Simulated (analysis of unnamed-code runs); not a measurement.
# A hopping polaron: hole on S in Sr₂SiS₄

In Sr₂SiS₄ (P2₁/m) one electron was removed, and the hole traps itself on an S atom with the lattice distorted round it. The picture follows the energy (PBEsol+U, 56 atoms) while all atoms move in a straight line from the structure with the hole on one atom to that with it on another, 3.5 Å away, keeping the lowest state found at each point.

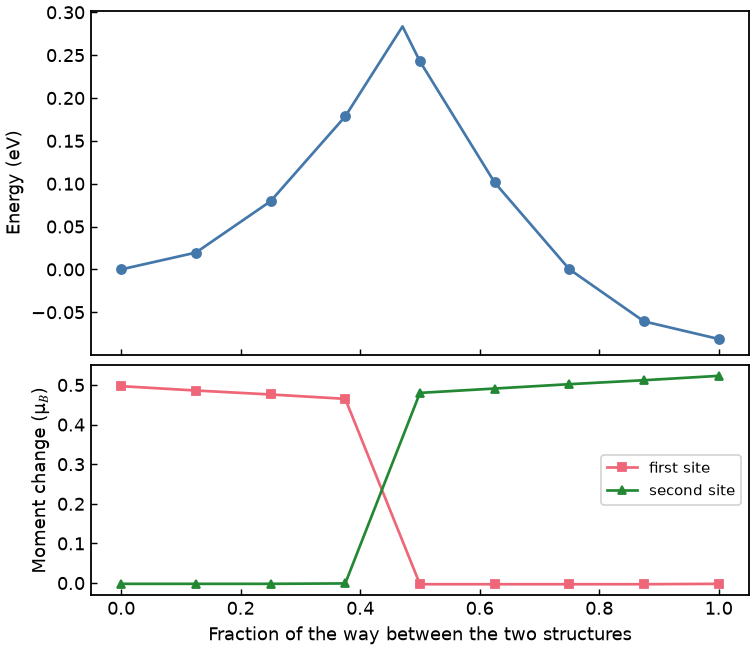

The energy rises to about 0.28 eV, where the state with the hole on the first atom crosses that with it on the second, 0.47 of the way along and the end lies 0.08 eV below the start. At the start the hole sits on the first S atom, whose moment differs from that in the host by 0.50 μB; at the end it sits on the second. The straight line between the structures isn't the lowest path, and only a few of its points were run, so this is a rough figure for the barrier. Both the trapping and the barrier depend on the U that was chosen.

Unless a measurement is named, the values are calculated.

Measured cost of this study's runs, whether or not they are used above (Sr2SiS4, 56 atoms, k-mesh 1×1×1, cutoff 420 eV), all on 4 threads of Intel Xeon at 2.60GHz (Ice Lake), shared host:

| run | level | charge | runs | wall time |
| --- | --- | --- | --- | --- |
| relaxation of atoms | PBEsol+U | 0 | 1 | 27 s |
| relaxation of atoms | PBEsol+U, spin-polarised | +1 | 2 | 5.9 to 8.7 min each |
| SCF, from a saved state | PBEsol+U, spin-polarised | +1 | 10 | 23 to 37 s each |
| SCF | PBEsol+U, spin-polarised | +1 | 1 | 33 s |

Each time is that of one step. Some steps read the files of earlier runs, which need not all be listed here.
